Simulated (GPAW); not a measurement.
Consider Pd (Palladium, Fm-3m).

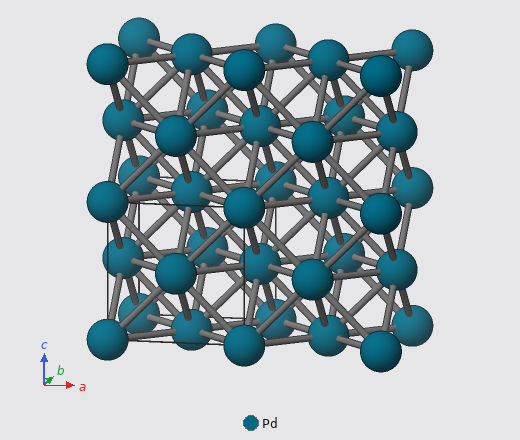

The structure (palladium blue). 2×1×2 conventional cells are drawn. Some periodic images of atoms are drawn too.

```xyz
1
Lattice="0.0000 1.9465 1.9465 1.9465 0.0000 1.9465 1.9465 1.9465 0.0000" Properties=species:S:1:pos:R:3 pbc="T T T"
Pd    0.0000    0.0000    0.0000
```

Absorber: atom 1, with 12 Pd at 2.75 Å (cuboctahedral, site symmetry m-3m). Method: GPAW, LDA, excited-electron core hole (neutral cell), 8-atom cell with 5.5 Å between holes, 6×6×6 k points, dipole transitions, Gaussian full width 2.25 eV up to 4 eV, rising linearly to 3.5 eV at 25 eV.

Where do the maxima of the Pd L₃ edge fall?

Main maxima up to 30 eV above the zero (height): 2.2 eV (0.80), 13.2 eV (1.37), 21.4 eV (1.24) and 28.2 eV (1.54). At an L edge the dipole rule selects empty d (and weakly s) states on the absorber, and this run shows no strong white line at the onset; the kept electron can fill the absorber's last d holes, so the method may weaken a line that a measurement shows. 

The Pd L₃ spectrum (energy from the lowest empty level; intensity scaled to a mean of 1 over the first 20 eV):

```tsv
E (eV)	intensity
-2.0	0.01
-0.5	0.19
1.0	0.66
2.5	0.80
4.0	0.74
5.5	0.66
7.0	0.87
8.5	0.98
10.0	1.06
11.5	1.31
13.0	1.37
14.5	1.35
16.0	1.27
17.5	1.06
19.0	0.94
20.5	1.16
22.0	1.19
23.5	0.89
25.0	0.93
26.5	1.33
28.0	1.54
29.5	1.42
31.0	1.12
```

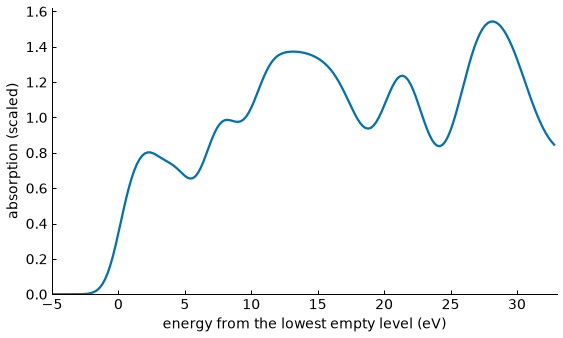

The Pd L₃ edge.

Only the L₃ part is meant: spin–orbit coupling of the core level isn't computed and the L₂ copy isn't added. The script folds with a Gaussian, whereas the core hole's own line is a Lorentzian, so the onset is too steep and the first peak too high. The holes are only 5.5 Å apart, so the shape is probably not converged with cell size; no larger cell was run here. Lifetime broadening is put in by hand, and intensities beyond about 20 eV depend on it and on the partial waves. The structure is a published determination, not relaxed.

What the underlying runs cost (GPAW, LDA, Pd, cutoff 430 eV), all on 2 MPI ranks of Arm Neoverse V2, shared host:

| run | atoms | k-mesh | spectrum's k-mesh | empty bands | core hole | wall time |
| --- | --- | --- | --- | --- | --- | --- |
| SCF | 1 | 11×11×11 | – | – | – | 6.7 s |
| core-level spectrum | 8 | 6×6×6 | 6×6×6 | 113 | XCH | 2.7 min |

[Banner, clock and machine lines of the logs are left out without a mark of their own.]

[Logs are printed without paths, hosts, clocks, repeated set-up lines and the standing remarks that a program may print on its own settings, such as how far it seeks lower states.]

[Hosts, paths, dates, database ids (printed as entryN), source tags and the programs' standing remarks are cut or masked in the printed files.]

[Lists of maxima count a maximum above −3 eV only where it reaches 4 % of the highest in the window and stands out from its surroundings by 2 % of it (1.5 % where it reaches 55 %); shoulders and weaker maxima are passed over, and of the rest the first, up to two pre-edge ones and the few strongest are named.]
